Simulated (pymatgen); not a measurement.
# MoP seen with X-rays and with neutrons

MoP (space group P6̄m2, No. 187), a = 3.223 Å and c = 3.191 Å. The two patterns below are simulations from the same structure, for Co Kα radiation (1.7903 Å) and neutrons of 1 Å (without magnetic scattering). The axis Q = 4π sin θ/λ doesn’t depend on the wavelength, so lines of the same planes stand at the same place.

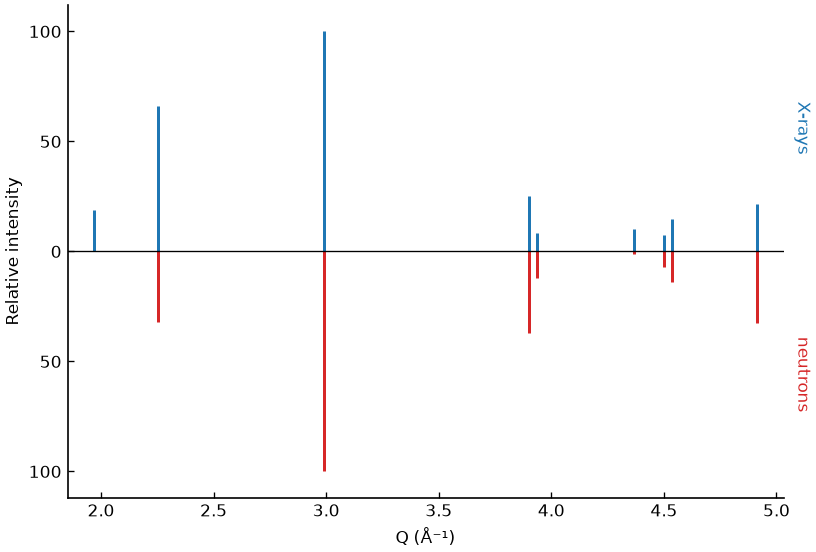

(101), at d = 2.101 Å, is the strongest line with both in the range shown. (100) goes from 66 % with X-rays to 32 % with neutrons. X-rays scatter from electrons, so Mo with 42 of them outweighs P with 15, and the atoms' scattering falls off towards high Q. Neutrons scatter from nuclei, without such a fall-off, and with scattering lengths that have nothing to do with the number of electrons: 6.7 fm for Mo and 5.1 fm for P. The X-ray pattern was computed with the atoms at rest, the neutron pattern with B factors of 0.9 to 1.0 Å². Both patterns are scaled to their strongest line in the range shown; lines under about 2 % are missing.

Run times and hardware (pymatgen, MoP), all on 1 thread of Arm Neoverse N1, shared host:

| run | wall time |
| --- | --- |
| X-ray powder pattern | 2.4 s |
| neutron powder pattern | 2.4 s |
